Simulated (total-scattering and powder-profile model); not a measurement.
# Reading crystallite size from peak widths: LiCuO₂

LiCuO₂, orthorhombic, space group Cmcm (No. 63), a = 3.282 Å, b = 10.184 Å and c = 5.296 Å (computed by DFT). The lines were simulated for Cu Kα₁ and Kα₂ radiation with everything equal but the crystallites: large ones, ones of 30 nm and 5 nm, and ones with a microstrain of 0.1 %. The left panel shows the shape that the simulation gives one line, without its neighbours; the right one shows the widths of all lines. All widths are those of the Kα₁ line alone; the Kα₂ line beside it widens the peak that is measured.

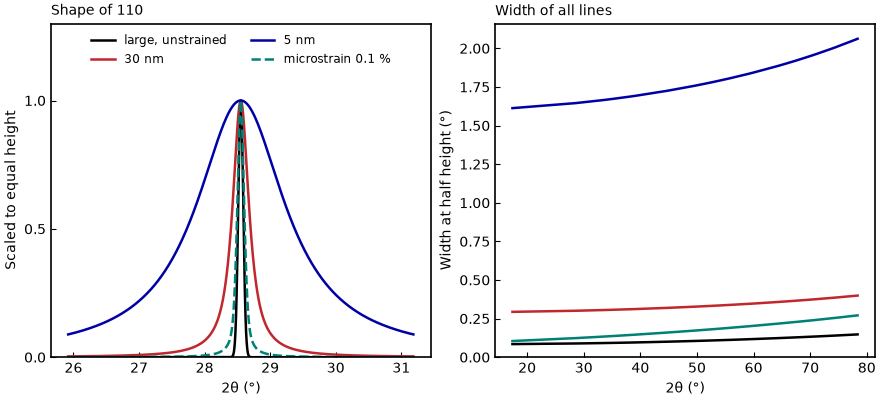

(110) at 28.6° is 0.089° wide for large, unstrained crystallites, which is the instrument's share, and 1.645° for crystallites of 5 nm. Scherrer's formula D = 0.9λ/(β cos θ), with the difference of 1.556° as β, gives 5.3 nm, close to the 5 nm put in. Microstrain, a spread of the lattice constants, broadens lines by 4ε tan θ and so acts most at high angles (0.105° to 0.271° wide over this range at 0.1 %), while the size broadens them by 1/cos θ, nearly evenly at low angles. That difference tells the two apart. The structure is taken as given: this run doesn't tell whether it is the form that the compound takes at room conditions.
